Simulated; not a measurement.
# Charge state 0 of Cd_Mg in MgF2 (P4_2/mnm), part 2 of 2

One charge state (0) of a substitutional impurity in MgF2 (P4_2/mnm), run in a cell of 72 host atoms with 1 Mg taken out and 1 Cd put in.

Plane-wave PAW DFT, PBEsol; relaxation and single points of a defect supercell.

So far: Set-up; Relaxation, PBEsol.

## 3. Single point

Level of this step: plane-wave PAW DFT, PBEsol; single point of a neutral defect supercell on the structure relaxed with PBEsol; PAW set soft_1.

The relaxed structure is kept and the sampling changed to a 2×2×2 shifted mesh. This run also reports how far each state near the gap is spread.

The sampling is now a 2×2×2 shifted mesh.

The input, q0.point/input.yaml:

```yaml
crystal:
  checkpoint: "../q0.relax.run"
  host: checkpoint
basis:
  ecutwfc: 420
  xc_grid: 2
hamiltonian:
  xc: pbesol
  pseudopotentials: { kind: paw, paw: { folder: soft_1 }, xc_functional: pbe }
kpoints:
  mp_grid: { grid: [2, 2, 2], shift: [0.5, 0.5, 0.5] }
scf:
  occupations: { method: fermi_dirac, width: 0.01 }
  max_iter: 80
output:
  forces: true
  eigenvalues: true
  charged_corrections:
    epsilon: [2.03, 2.03, 2.06]
    static_epsilon: [5.73, 5.73, 4.84]
    defect_position: [0.5, 0.5, 0.666667]
  eigenstates: { localisation: true }
  populations: true
  band_densities: [{ bands: [v1, v1] }, { bands: [c1, c1] }]
  write_density: true
  write_potential: true
  volumetric_format: npy
  elf: true
checkpoint:
  read: "../q0.relax.run"
  write: "../q0.point.run"
  compress: false
  write_wavefunctions: false
  write_every: 100000
```

On the command line:

```console
$ dft run input.yaml --threads 4 --pin off --max-ram 7536MiB --backend cpu --events-out ev --progress --plain --runs-dir out
```

Numbers of over 12 decimals in the logs are rounded to 6 here.

What it wrote:

```text
[...]
crystal.checkpoint: the structure is that of <dir>, a `relax` run, at its step 5: its result, under pbesol at a charge of 0 e; 72 atoms read, 0 with a starting moment; crystal.structure_sha256 for this input is
[...]
Crystal: 72 atoms, lattice volume = 791.292 Å³
Basis set: ecut = 420 eV, 15483 PW (Γ), exchange–correlation on 128×128×128 points (8 copies of the dense FFT grid, shifted against one another)
Bands: 365, of which v1, the nominal top of the filled ones, is band 293 counted from 1 (292 counted from 0)
Symmetry: 1 space group operations
[...]
k-points: 4 of 8 (time reversal used)
[...]
SCF iter   3: F=-90698.269873 eV  HF=-90698.269873 eV  |F-HF|=1.63e-8  |Δ(HF+E_count)|=   5.09e-7  Δρ=2.51e-6  dr2=2.81e-8  ethr=1.71e-11  ⟨swp⟩=11.2  Hψ=9438  notcnv=0
SCF 1 converged in 3 iterations: F = -90698.269873 eV  dr2 = 2.81e-8
[...]
SCF converged after 3 iterations
Free energy (F): -90698.269873 eV
[...]
Internal energy: -90698.269873 eV  (E = F + TS)
E sigma→0 (E₀):  -90698.269873 eV
Fermi energy:    5.935861 eV
[...]
--- Forces (eV/Å), atoms counted from 1 ---
  atom   1  Mg    -0.00071097    -0.00013961    -0.00031215
  atom   2  Mg    -0.00032371     0.00138145     0.00024834
  [... 12 atoms left out ...]
  atom  15  F      0.00743650     0.00861390    -0.00041729
  [... 12 atoms left out ...]
  atom  28  F     -0.00259330     0.00266217    -0.00554278
  [... 5 atoms left out ...]
  atom  34  F     -0.00306456     0.00325157     0.00522400
  [... 13 atoms left out ...]
  atom  48  F      0.00328254    -0.00275996    -0.00577303
  [... 4 atoms left out ...]
  atom  53  F     -0.00051156     0.00186081     0.00018411
  atom  54  F      0.00286243    -0.00185087     0.00527045
  [... 1 atom left out ...]
  atom  56  Mg     0.00007288     0.00149397     0.01382624
  [... 5 atoms left out ...]
  atom  62  Mg    -0.00069727     0.00112659    -0.01480580
  [... 5 atoms left out ...]
  atom  68  Cd     0.00265620    -0.00253865    -0.00089756
  [... 2 atoms left out ...]
  atom  71  F     -0.00747191    -0.00654415    -0.00002976
  [... 1 atom left out ...]
  max |Σ_I F_I| component: 8.14e-6 eV/Å
--- Band table (eV) ---
[...]
[... further k-points left out ...]
--- Löwdin populations: 72 sites ---
  site symbol       q [e]
     0     Mg      8.3444
     1     Mg      8.3439
  [... 12 atoms left out ...]
    14      F      7.7524
  [... 12 atoms left out ...]
    27      F      7.7529
  [... 5 atoms left out ...]
    33      F      7.7529
  [... 13 atoms left out ...]
    47      F      7.7530
  [... 4 atoms left out ...]
    52      F      7.7763
    53      F      7.7530
  [... 1 atom left out ...]
    55     Mg      8.3461
  [... 5 atoms left out ...]
    61     Mg      8.3461
  [... 5 atoms left out ...]
    67     Cd     18.4417
  [... 2 atoms left out ...]
    70      F      7.7524
  [... 1 atom left out ...]
  spilling = 0.004277 (of n_electrons = 586.000000)
--- Band densities, each state counted as filled ---
  window                                       electrons  max residual (eV)  cut levels
  bands: [v1, v1]                               2.000000             1.7e-9           0
  bands: [c1, c1]                               2.000000             2.3e-4           0
```

Elapsed: 90 s, on 4 threads of Arm Neoverse V1, shared host; peak memory 4.7 GiB; 5.9 min of CPU time.

Under PBEsol at a 2×2×2 shifted mesh the largest force component on this structure is 0.01 eV/Å.

From eigenstates.tsv, first k-point; energies on the run's zero. The participation number counts the atoms that a state is spread over, of 72; bands count from 0.

| spin | band | energy (eV) | occupation | participation | largest share on | share |
| --- | --- | --- | --- | --- | --- | --- |
| both | 287 | 2.138 | 2.00 | 24.6 | F9 | 0.09 |
| both | 288 | 2.150 | 2.00 | 35.1 | F3 | 0.07 |
| both | 289 | 2.175 | 2.00 | 25.4 | F29 | 0.06 |
| both | 290 | 2.353 | 2.00 | 44.1 | F21 | 0.03 |
| both | 291 | 2.580 | 2.00 | 7.8 | Cd68 | 0.20 |
| both | 292 | 2.599 | 2.00 | 7.1 | Cd68 | 0.24 |
| both | 293 | 9.275 | 0.00 | 12.1 | Cd68 | 0.24 |
| both | 294 | 10.424 | 0.00 | 47.8 | Cd68 | 0.09 |
| both | 295 | 11.135 | 0.00 | 54.8 | F33 | 0.03 |
| both | 296 | 11.227 | 0.00 | 58.0 | F3 | 0.03 |
| both | 297 | 11.758 | 0.00 | 46.9 | F11 | 0.05 |

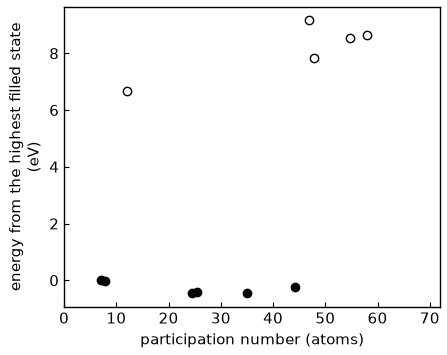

States next to the filling edge at the first k-point: energy against spread. Filled marks are occupied, open marks empty.

Under PBEsol at the first k-point of a 2×2×2 shifted mesh, the highest filled state is spread over 7 of 72 atoms, and the lowest empty one, 6.68 eV above it, is spread over 12 of 72 atoms.

Valence electrons by atom (Löwdin), nearest atoms first, with the excess over far atoms of the same element, which can also hold differences between inequivalent host sites (the log counts sites from 0):

```
atom  distance from the centre (Å)  electrons  excess
Cd68                          0.01     18.442       -
 F15                          2.14      7.752  -0.024
 F71                          2.15      7.752  -0.024
 F48                          2.19      7.753  -0.024
 F54                          2.19      7.753  -0.024
 F34                          2.19      7.753  -0.024
 F28                          2.19      7.753  -0.024
Mg56                          3.11      8.346   0.002
```

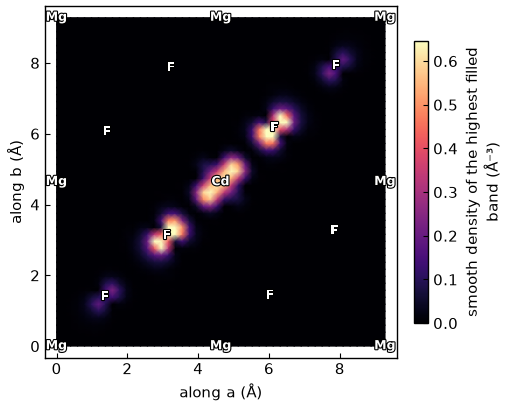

Smooth density of the highest filled band in the ab plane at fractional z = 0.667, through the centre, with atoms of Mg and F and Cd within 0.45 Å of it.

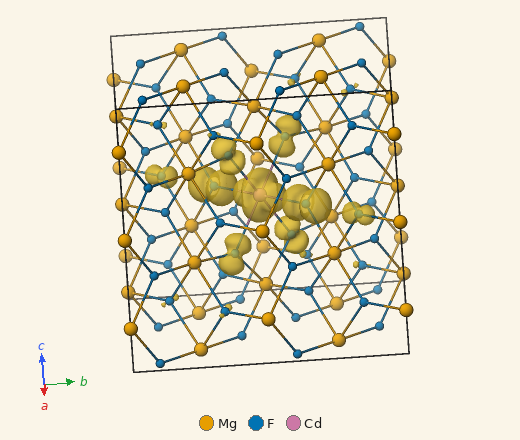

Surface of smooth density of the highest filled band = 0.043 Å⁻³, which holds about 70 % of the integral of its size.

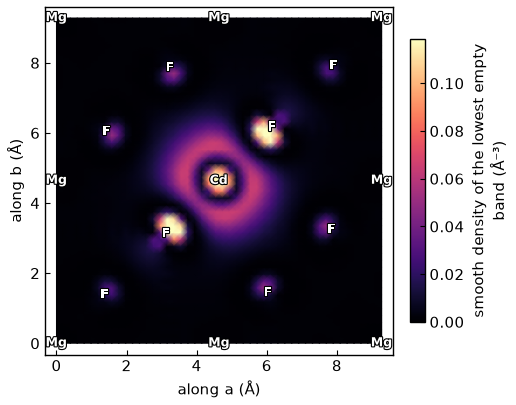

Smooth density of the lowest empty band in the ab plane at fractional z = 0.667, through the centre, with atoms of Mg and F and Cd within 0.45 Å of it.

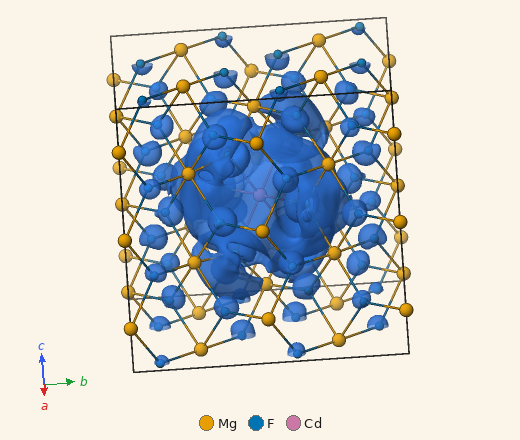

Surface of smooth density of the lowest empty band = 0.0035 Å⁻³, which holds about 70 % of the integral of its size.

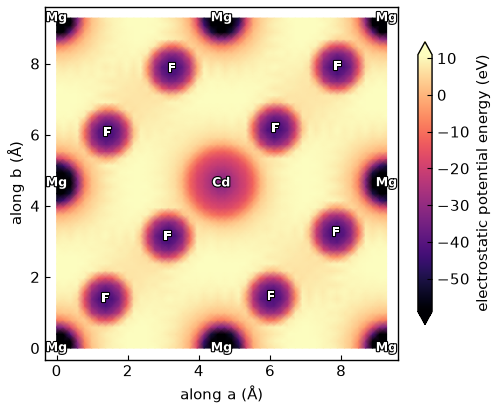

Electrostatic potential energy in the ab plane at fractional z = 0.667, through the centre, with atoms of Mg and F and Cd within 0.45 Å of it. With pseudopotentials it is smooth inside the atoms' cores, unlike the true potential.

## 4. Summary of results

| Item | Value |
| --- | --- |
| charge | 0 |
| total moment | none, the run has no spin polarisation |
| energy gained in the first finished relaxation of this state as set up | 2.21 eV, from the randomly displaced start |
| largest displacement from the ideal sites | 0.20 Å |
| neighbours of Cd68 | F 2.14, F 2.14, F 2.19, F 2.19, F 2.19, F 2.19 Å |
| move of Cd68 off its site | 0.00 Å |
| highest filled state at the first k-point | spread over 7 of 72 atoms |
| lowest empty state at the first k-point | 6.68 eV above it, spread over 12 of 72 atoms |

**Reading.** At charge 0 the cell relaxes by 2.21 eV from its start (a figure that depends in part on that start) in its first finished relaxation; after the last one (PBEsol) atoms stand up to 0.20 Å from the ideal sites; at the first k-point the highest filled state is spread over 7 of 72 atoms and the lowest empty one lies 6.68 eV above it. place-levels (PBEsol) holds charge 0 at 0 μB, and puts (+1/0) at 0.00 eV (with band filling) and (0/−1) at 6.94 eV above the valence top, with a gap of 6.89 eV. The energy fell by 2.207 eV from the randomly displaced start; against the sites as typed, F34 ends farthest off, by 0.20 Å, once the mean shift is taken out. Keep in mind: PBEsol makes the gap too small and tends to spread out bound carriers; spin–orbit coupling, which can matter with heavy atoms, is left out.

[Logs are printed without paths, hosts, clocks, repeated set-up lines and the standing remarks that a program may print on its own settings, such as how far it seeks lower states.]

[Hosts, paths, dates, database ids (printed as entryN), source tags and the programs' standing remarks are cut or masked in the printed files.]

[A defect's name tells the site on which it was built; relaxed atoms can leave that site.]

[For some hosts the program warned that the k-mesh of the response run may be too coarse for force constants and the static dielectric constant; such warnings are not shown here.]
